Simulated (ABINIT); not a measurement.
TlCl (Pm-3m): ε∞ against volume

The cell of TlCl (Pm-3m) is scaled evenly and the response computed anew at each volume, on one mesh.

Cell: a, b, c = 3.834, 3.834, 3.834 Å (primitive vectors), 2 atoms.

Method: ABINIT 10.8.3, PBE, independent particles, k-mesh 9×9×9, Lorentzian half width 0.04 eV.

Launch of the response step: `optic optic.abi`. The series took 4.3 min in all, its band step included, on 4 threads of Intel(R) Xeon(R) Processor @ 2.70GHz, on a shared host.

```
V/V₀  V (Å³, primitive cell)     ε∞
0.94                   52.98      ?
0.97                   54.67  6.045
1.00                   56.36  5.856
1.03                   58.05  5.682
1.06                   59.74  5.532
```

For small changes the quantity should be close to linear in ln V.

Working, on the rows shown:

| x = ln(V/V₀) | y = ε∞ |
| --- | --- |
| -0.0304592 | 6.045 |
| 0 | 5.856 |
| 0.0295588 | 5.682 |
| 0.0582689 | 5.532 |

Means: x̄ = 0.014342, ȳ = 5.7787. Σ(x − x̄)(y − ȳ) = -0.02535, Σ(x − x̄)² = 0.004374. Slope = -0.02535 / 0.004374 = -5.795; intercept = ȳ − slope · x̄ = 5.8619. The line misses the rows shown by at most 0.0086.

**Question.** Fill in the last column of the withheld row.

**Answer.** At x = -0.061875 the line gives y = 6.2204. The run gave 6.243, so the extrapolation is off by 0.023, 3 % of the range in the table.

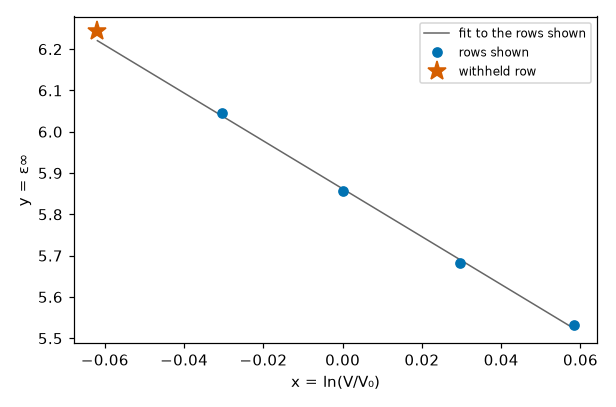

Between the rows on either side of x = 0 the slope is (5.682 − 6.045) / (0.029559 − (-0.030459)) = -6.048. So d ln ε∞/d ln V = -1.03 at V₀: ε∞ rises under slight compression. Fixed polarisabilities with Lorentz local fields (Clausius-Mossotti) would give −(ε − 1)(ε + 2)/3ε = -2.17, so the polarisability itself falls as the cell is compressed. The cell comes from an older database entry, whose edges can be off by a per cent or so. Excitons are left out and so are local fields. The values come from a sum over the points of one k-mesh and carry its error, which grows as the direct gap shrinks. Spin-orbit coupling is left out.

[Logs are printed without paths, hosts, clocks, repeated set-up lines and the standing remarks that a program may print on its own settings, such as how far it seeks lower states.]
